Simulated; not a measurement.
**Run report: C2H5BSi, geometry relaxation**

- system: C2H5BSi
- method: RKS PBE-D4/def2-SVP

Figures and captions count atoms from 1; the log counts them from 0 in places.

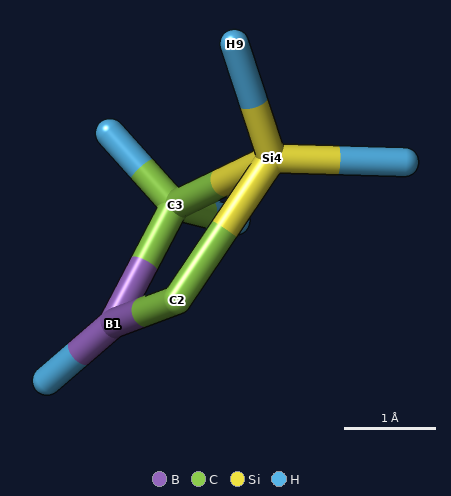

*The input geometry (stick view, seen at a tilt; atoms are numbered from 1 in the order of the input).*

The input
```yaml
crystal:
  periodic: [false, false, false]
  atoms:
    - {symbol: B, position_ang: [0.760113, 0.510809, -1.246716]}
    - {symbol: C, position_ang: [-0.231834, -0.437689, -1.280222]}
    - {symbol: C, position_ang: [0.455684, 0.481974, 0.286984]}
    - {symbol: Si, position_ang: [-0.973114, -0.855648, 0.408551]}
    - {symbol: H, position_ang: [1.553901, 1.181528, -1.739195]}
    - {symbol: H, position_ang: [1.307581, 0.133583, 0.878812]}
    - {symbol: H, position_ang: [0.069553, 1.436486, 0.657365]}
    - {symbol: H, position_ang: [-0.607859, -2.084005, 1.150469]}
    - {symbol: H, position_ang: [-2.281801, -0.322930, 0.851559]}
basis:
  gaussian: {orbitals: def2-SVP}
hamiltonian: {xc: pbe, dispersion: d4}
relax: {f_tol: 0.03, max_steps: 250}
```

Hardware: 2 threads of Arm Neoverse V2, 23 GiB of memory available, shared host.

Command:
```bash
dft run in.yaml --threads 2 --pin off --events-out ev --progress --plain --max-ram 4352MiB
```

Output
```
Functional definition: PBE
  name "PBE"
  cite "Perdew, Burke & Ernzerhof, Phys. Rev. Lett. 77, 3865 (1996) doi:10.1103/PhysRevLett.77.3865"
  parent pbe
  parameter kappa = 0.804
  parameter beta = 0.06672455060314922
  exchange = pbe_x(kappa = kappa, mu = beta*pi^2/3)
  correlation = pbe_c(beta = beta)
956 factors; their error is unknown
mean field evaluation 1: about -10683.0733 eV, gradient 5.8e1 eV
mean field evaluation 2: about -10643.4381 eV, gradient 1.2e2 eV
mean field evaluation 4: about -10692.3190 eV, gradient 1.5e1 eV
mean field evaluation 8: about -10693.0376 eV, gradient 1.2e-1 eV
mean field evaluation 16: about -10692.9836 eV, gradient 1.8e-4 eV
mean field -10692.98356846 eV, -392.9598981765 hartree, gradient 2.9e-5 eV, S^2 0.000000; 0 other end points of the search recorded, 0 dependent functions left out
the calculation of the forces begins
reference -10692.98360306 eV, -392.9598994479 hartree; 18, 18 occupied and 67, 67 virtual orbitals, 956 factors
relax step   1: F+E_penalty+E_count = -10693.16531623 eV  Δ(F+E_penalty+E_count) = +0.000e0 eV  max|allowed force component| = 2.724e0 eV/Å  Δτ_max = 0.0000 Å  (28 SCF iters, accepted)
these checks for a lower state are left out or cut short: starts, cluster_reference, orbital_swaps, neighbouring_geometries, increment
956 factors; their error is unknown
mean field -10693.36097626 eV, -392.9737676570 hartree, gradient 9.3e-6 eV, S^2 0.000000; 0 other end points of the search recorded, 0 dependent functions left out
the calculation of the forces begins
reference -10693.36101097 eV, -392.9737689329 hartree; 18, 18 occupied and 67, 67 virtual orbitals, 956 factors
relax step   2: F+E_penalty+E_count = -10693.54149933 eV  Δ(F+E_penalty+E_count) = -3.762e-1 eV  max|allowed force component| = 1.710e0 eV/Å  Δτ_max = 0.1209 Å  (29 SCF iters, accepted)
these checks for a lower state are left out or cut short: starts, cluster_reference, orbital_swaps, neighbouring_geometries, increment
956 factors; their error is unknown
mean field evaluation 32: about -10693.5074 eV, gradient 1.6e-5 eV
mean field -10693.50743793 eV, -392.9791500244 hartree, gradient 1.6e-5 eV, S^2 0.000000; 0 other end points of the search recorded, 0 dependent functions left out
the calculation of the forces begins
reference -10693.50747294 eV, -392.9791513109 hartree; 18, 18 occupied and 67, 67 virtual orbitals, 956 factors
relax step   3: F+E_penalty+E_count = -10693.68768663 eV  Δ(F+E_penalty+E_count) = -1.462e-1 eV  max|allowed force component| = 7.450e-1 eV/Å  Δτ_max = 0.1046 Å  (29 SCF iters, accepted)
these checks for a lower state are left out or cut short: starts, cluster_reference, orbital_swaps, neighbouring_geometries, increment
956 factors; their error is unknown
mean field -10693.53514636 eV, -392.9801682903 hartree, gradient 8.6e-6 eV, S^2 0.000000; 0 other end points of the search recorded, 0 dependent functions left out
the calculation of the forces begins
reference -10693.53518132 eV, -392.9801695751 hartree; 18, 18 occupied and 67, 67 virtual orbitals, 956 factors
relax step   4: F+E_penalty+E_count = -10693.71513411 eV  Δ(F+E_penalty+E_count) = -2.745e-2 eV  max|allowed force component| = 3.617e-1 eV/Å  Δτ_max = 0.0354 Å  (31 SCF iters, accepted)
these checks for a lower state are left out or cut short: starts, cluster_reference, orbital_swaps, neighbouring_geometries, increment
956 factors; their error is unknown
mean field -10693.53416322 eV, -392.9801321605 hartree, gradient 7.0e-6 eV, S^2 0.000000; 0 other end points of the search recorded, 0 dependent functions left out
the calculation of the forces begins
reference -10693.53419832 eV, -392.9801334503 hartree; 18, 18 occupied and 67, 67 virtual orbitals, 956 factors
relax step   5: F+E_penalty+E_count = -10693.71394910 eV  Δ(F+E_penalty+E_count) = +1.185e-3 eV  max|allowed force component| = 4.616e-1 eV/Å  Δτ_max = 0.0386 Å  (30 SCF iters, rejected (line search))
these checks for a lower state are left out or cut short: starts, cluster_reference, orbital_swaps, neighbouring_geometries, increment
956 factors; their error is unknown
mean field -10693.54508556 eV, -392.9805335491 hartree, gradient 9.9e-6 eV, S^2 0.000000; 0 other end points of the search recorded, 0 dependent functions left out
the calculation of the forces begins
reference -10693.54512049 eV, -392.9805348329 hartree; 18, 18 occupied and 67, 67 virtual orbitals, 956 factors
relax step   6: F+E_penalty+E_count = -10693.72505519 eV  Δ(F+E_penalty+E_count) = -9.921e-3 eV  max|allowed force component| = 1.630e-1 eV/Å  Δτ_max = 0.0188 Å  (31 SCF iters, accepted)
these checks for a lower state are left out or cut short: starts, cluster_reference, orbital_swaps, neighbouring_geometries, increment
956 factors; their error is unknown
mean field -10693.54835816 eV, -392.9806538151 hartree, gradient 1.1e-5 eV, S^2 0.000000; 0 other end points of the search recorded, 0 dependent functions left out
the calculation of the forces begins
reference -10693.54839302 eV, -392.9806550961 hartree; 18, 18 occupied and 67, 67 virtual orbitals, 956 factors
relax step   7: F+E_penalty+E_count = -10693.72833193 eV  Δ(F+E_penalty+E_count) = -3.277e-3 eV  max|allowed force component| = 9.115e-2 eV/Å  Δτ_max = 0.0252 Å  (30 SCF iters, accepted)
these checks for a lower state are left out or cut short: starts, cluster_reference, orbital_swaps, neighbouring_geometries, increment
956 factors; their error is unknown
mean field evaluation 64: about -10693.5485 eV, gradient 3.8e-4 eV
mean field -10693.54845989 eV, -392.9806575534 hartree, gradient 7.9e-6 eV, S^2 0.000000; 0 other end points of the search recorded, 0 dependent functions left out
the calculation of the forces begins
reference -10693.54849476 eV, -392.9806588347 hartree; 18, 18 occupied and 67, 67 virtual orbitals, 956 factors
relax step   8: F+E_penalty+E_count = -10693.72842966 eV  Δ(F+E_penalty+E_count) = -9.773e-5 eV  max|allowed force component| = 5.168e-2 eV/Å  Δτ_max = 0.0044 Å  (24 SCF iters, accepted)
these checks for a lower state are left out or cut short: starts, cluster_reference, orbital_swaps, neighbouring_geometries, increment
956 factors; their error is unknown
mean field -10693.54858111 eV, -392.9806620081 hartree, gradient 9.9e-6 eV, S^2 0.000000; 0 other end points of the search recorded, 0 dependent functions left out
the calculation of the forces begins
reference -10693.54861597 eV, -392.9806632892 hartree; 18, 18 occupied and 67, 67 virtual orbitals, 956 factors
relax step   9: F+E_penalty+E_count = -10693.72851360 eV  Δ(F+E_penalty+E_count) = -8.393e-5 eV  max|allowed force component| = 6.409e-3 eV/Å  Δτ_max = 0.0039 Å  (24 SCF iters, accepted)
```

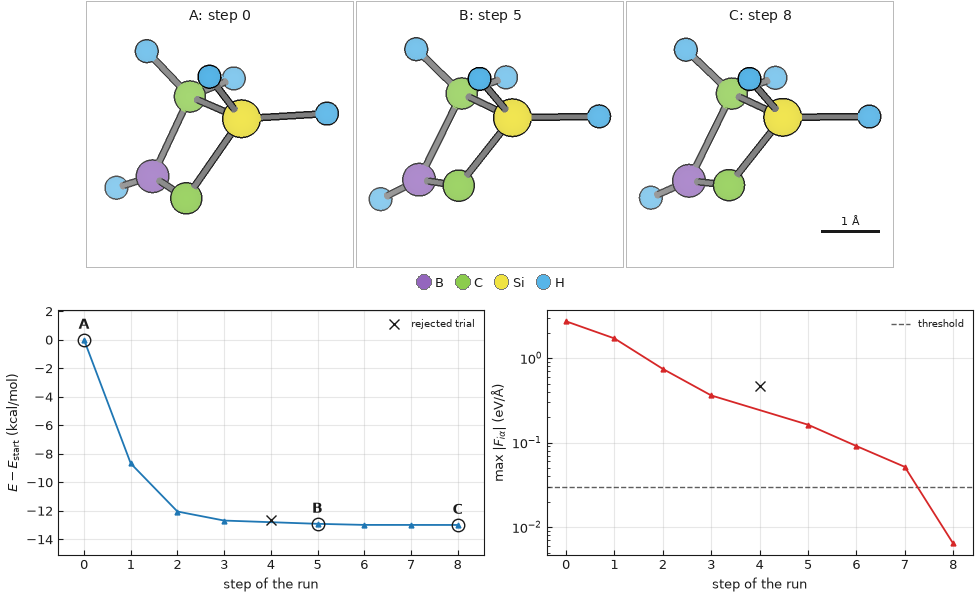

*Frames of the relaxation (ball-and-stick view, seen at a tilt) above the curves, on which the letters mark them (the first geometry is step 0 here and step 1 in the log).*

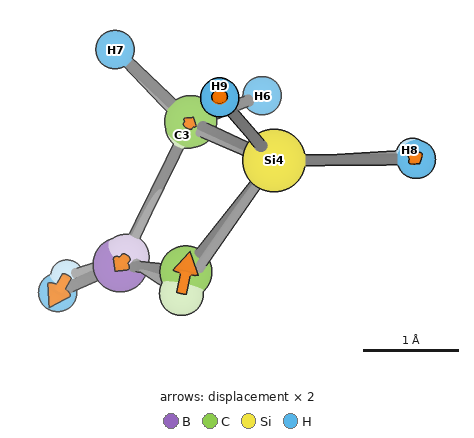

*Start (faint) and end (solid) with the displacements as orange arrows, magnified 2 times (ball-and-stick view, seen at a tilt). The two geometries are laid on each other by the best rigid fit.*

After 8 geometry steps the energy has fallen by 13.0 kcal/mol. Largest force component: 2.7 eV/Å at the start, 0.0064 eV/Å at the end. The line search rejected the trial step at point 4 (counted from 0) and went back. The atom that moves furthest after the best rigid fit is C2 (0.24 Å). By element the largest moves are C 0.24 Å, H 0.21 Å, B 0.12 Å, Si 0.04 Å. Among the contacts that change: B1–C3 1.564 → 1.740 Å, C2–Si4 1.891 → 1.768 Å, B1–H5 1.150 → 1.198 Å, B1–C2 1.373 → 1.390 Å. Among the angles that change: B1–C2–Si4 114.5° → 133.4°, C2–B1–C3 82.6° → 67.0°, C2–B1–H5 153.0° → 162.1°. (Atoms are counted from 1 in the order of the input.)

```
956 factors; their error is unknown
mean field -10693.54858111 eV, -392.9806620081 hartree, gradient 1.0e-5 eV, S^2 0.000000; 1 other end points of the search recorded, 0 dependent functions left out
the calculation of the forces begins
reference -10693.54861597 eV, -392.9806632892 hartree; 18, 18 occupied and 67, 67 virtual orbitals, 956 factors
Total energy: -10693.72854846 eV, -392.9872756863 hartree
Atom 0 at     0.812167     0.543500    -1.345996 Å, force    -0.001632    -0.002352     0.001019 eV/Å
Atom 1 at    -0.197453    -0.367159    -1.057634 Å, force    -0.000015    -0.000311    -0.002706 eV/Å
Atom 2 at     0.429587     0.467787     0.349528 Å, force     0.001417     0.002045     0.003459 eV/Å
Atom 3 at    -0.991267    -0.867288     0.441405 Å, force    -0.002414    -0.001247     0.003108 eV/Å
Atom 4 at     1.614868     1.205366    -1.939001 Å, force     0.002028     0.002544     0.000498 eV/Å
Atom 5 at     1.325825     0.117109     0.901196 Å, force    -0.005312    -0.002346    -0.002314 eV/Å
Atom 6 at     0.050597     1.458771     0.673388 Å, force    -0.002365    -0.005845    -0.001724 eV/Å
Atom 7 at    -0.643511    -2.153827     1.124623 Å, force     0.001885     0.006188    -0.001088 eV/Å
Atom 8 at    -2.348589    -0.360151     0.820098 Å, force     0.006409     0.001323    -0.000251 eV/Å
Dipole moment:    -0.087804    -0.009849     0.433850 e Å
```

Trajectory as extended XYZ (Å, eV, eV/Å), 9 frames, from step=1 to step=9
```
9
Properties=species:S:1:pos:R:3:forces:R:3 step=1 energy=-10693.16532
B     0.7601    0.5108   -1.2467    1.5127   1.1405  -1.7449
C    -0.2318   -0.4377   -1.2802   -1.9644  -1.4044   2.7245
C     0.4557    0.4820    0.2870   -1.2494  -0.9664   1.3012
Si   -0.9731   -0.8556    0.4086    0.9167   0.6071  -1.5626
H     1.5539    1.1815   -1.7392    0.9482   0.7507  -0.8868
H     1.3076    0.1336    0.8788    0.4901  -0.3260   0.1314
H     0.0696    1.4365    0.6574   -0.3114   0.5159  -0.0111
H    -0.6079   -2.0840    1.1505    0.0205  -0.3603   0.0584
H    -2.2818   -0.3229    0.8516   -0.3631   0.0428  -0.0101
9
Properties=species:S:1:pos:R:3:forces:R:3 step=2 energy=-10693.54150
B     0.7883    0.5341   -1.2666    0.3129   0.0915  -1.2129
C    -0.2382   -0.4281   -1.1881   -0.2186   0.0824   1.7099
C     0.4589    0.4898    0.3154   -0.6341  -0.4805   0.7188
Si   -0.9668   -0.8431    0.4466    0.2976   0.0967  -1.0971
H     1.5870    1.1934   -1.8549    0.1618   0.1183  -0.2083
H     1.3291    0.1277    0.8948    0.1346  -0.0742   0.0175
H     0.0623    1.4605    0.6684   -0.0673   0.1381  -0.0184
H    -0.6379   -2.1353    1.1272    0.0280  -0.0088   0.0491
H    -2.3305   -0.3548    0.8249   -0.0149   0.0365   0.0413
9
Properties=species:S:1:pos:R:3:forces:R:3 step=3 energy=-10693.68769
B     0.8118    0.5519   -1.2937   -0.2243  -0.3051  -0.5413
C    -0.2210   -0.3961   -1.0961    0.7450   0.7098   0.0104
C     0.4448    0.4816    0.3464   -0.0444  -0.0237   0.1096
Si   -0.9736   -0.8524    0.4298   -0.3627  -0.3037   0.2414
H     1.6008    1.1889   -1.9584   -0.1640  -0.1158   0.2355
H     1.3242    0.1099    0.9191   -0.0826   0.0608  -0.0490
H     0.0404    1.4605    0.6898    0.0627  -0.0919  -0.0231
H    -0.6359   -2.1460    1.1175   -0.0107   0.0829   0.0001
H    -2.3393   -0.3541    0.8132    0.0809  -0.0134   0.0165
9
Properties=species:S:1:pos:R:3:forces:R:3 step=4 energy=-10693.71513
B     0.8221    0.5586   -1.3115   -0.1479  -0.2019  -0.3617
C    -0.2005   -0.3736   -1.0780    0.2472   0.2521   0.1016
C     0.4379    0.4745    0.3431    0.0132   0.0360   0.1380
Si   -0.9850   -0.8630    0.4310   -0.1027  -0.0980  -0.0020
H     1.6088    1.1947   -1.9689   -0.0828  -0.0460   0.1924
H     1.3179    0.1062    0.9140   -0.0431   0.0486  -0.0162
H     0.0372    1.4535    0.6852    0.0478  -0.0468   0.0000
H    -0.6427   -2.1479    1.1283    0.0099   0.0534  -0.0304
H    -2.3434   -0.3589    0.8244    0.0583   0.0025  -0.0217
9
Properties=species:S:1:pos:R:3:forces:R:3 step=5 energy=-10693.71395 accepted=F
B     0.8146    0.5455   -1.3470   -0.0832  -0.0547   0.1432
C    -0.2018   -0.3749   -1.0782    0.2581   0.2788   0.1968
C     0.4374    0.4785    0.3689   -0.1843  -0.2539  -0.4616
Si   -0.9868   -0.8650    0.4296    0.0029   0.0249   0.1296
H     1.6093    1.1939   -1.9768   -0.0676  -0.0445   0.1164
H     1.3180    0.1131    0.9313    0.0703  -0.0049  -0.0307
H     0.0412    1.4564    0.7031    0.0047   0.0639  -0.0424
H    -0.6361   -2.1498    1.1208   -0.0301   0.0264  -0.0309
H    -2.3435   -0.3536    0.8158    0.0292  -0.0360  -0.0203
9
Properties=species:S:1:pos:R:3:forces:R:3 step=6 energy=-10693.72506
B     0.8186    0.5523   -1.3289    0.0018  -0.0259  -0.1630
C    -0.1953   -0.3669   -1.0676    0.0102   0.0247   0.0885
C     0.4348    0.4725    0.3486   -0.0213  -0.0200   0.0016
Si   -0.9882   -0.8660    0.4321   -0.0313  -0.0268   0.0177
H     1.6089    1.1958   -1.9633   -0.0107   0.0059   0.0948
H     1.3179    0.1091    0.9134    0.0071   0.0214  -0.0042
H     0.0402    1.4533    0.6851    0.0222   0.0056  -0.0016
H    -0.6416   -2.1481    1.1261    0.0071   0.0116  -0.0176
H    -2.3431   -0.3581    0.8222    0.0149   0.0035  -0.0162
9
Properties=species:S:1:pos:R:3:forces:R:3 step=7 energy=-10693.72833
B     0.8137    0.5449   -1.3457   -0.0911  -0.0807   0.0357
C    -0.1974   -0.3672   -1.0575    0.0607   0.0507  -0.0414
C     0.4297    0.4674    0.3474   -0.0044  -0.0034   0.0048
Si   -0.9913   -0.8674    0.4405   -0.0004  -0.0012  -0.0049
H     1.6145    1.2050   -1.9406    0.0262   0.0225  -0.0140
H     1.3216    0.1142    0.9028    0.0244  -0.0063   0.0072
H     0.0473    1.4549    0.6751   -0.0059   0.0254   0.0018
H    -0.6399   -2.1513    1.1252   -0.0031  -0.0052   0.0057
H    -2.3460   -0.3565    0.8204   -0.0062  -0.0019   0.0051
9
Properties=species:S:1:pos:R:3:forces:R:3 step=8 energy=-10693.72843
B     0.8118    0.5429   -1.3465    0.0517   0.0447  -0.0273
C    -0.1977   -0.3677   -1.0584   -0.0095  -0.0100  -0.0060
C     0.4294    0.4671    0.3473   -0.0084  -0.0058   0.0134
Si   -0.9915   -0.8676    0.4406    0.0002   0.0001   0.0005
H     1.6169    1.2078   -1.9380   -0.0401  -0.0344   0.0225
H     1.3230    0.1145    0.9013    0.0092  -0.0007  -0.0005
H     0.0479    1.4560    0.6735    0.0001   0.0091  -0.0023
H    -0.6410   -2.1516    1.1263   -0.0016  -0.0015  -0.0002
H    -2.3466   -0.3574    0.8215   -0.0015  -0.0015  -0.0002
9
Properties=species:S:1:pos:R:3:forces:R:3 step=9 energy=-10693.72851
B     0.8122    0.5435   -1.3460   -0.0016  -0.0024   0.0010
C    -0.1975   -0.3672   -1.0576    0.0000  -0.0003  -0.0027
C     0.4296    0.4678    0.3495    0.0014   0.0020   0.0035
Si   -0.9913   -0.8673    0.4414   -0.0024  -0.0012   0.0031
H     1.6149    1.2054   -1.9390    0.0020   0.0025   0.0005
H     1.3258    0.1171    0.9012   -0.0053  -0.0023  -0.0023
H     0.0506    1.4588    0.6734   -0.0024  -0.0058  -0.0017
H    -0.6435   -2.1538    1.1246    0.0019   0.0062  -0.0011
H    -2.3486   -0.3602    0.8201    0.0064   0.0013  -0.0003
```

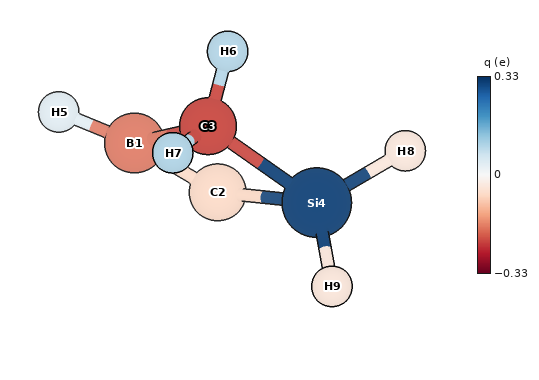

*Mulliken charges, as the colour of each atom (ball-and-stick view, seen at a tilt; atoms are numbered from 1 in the order of the input).*

By element: B −0.18, C −0.22 to −0.07, Si +0.31 and H −0.04 to +0.09 e.

Key numbers

```csv
quantity,value
outcome,converged
total energy,−10693.7285 eV
mean-field energy,−10693.5486 eV
dispersion energy,−0.1799 eV
SCF solution under orbital rotations,stable
largest force (length of the vector) at the end,0.007 eV/Å
dipole moment,2.13 D
wall time,12 s (CPU time 21 s)
peak memory,0.12 GiB
```
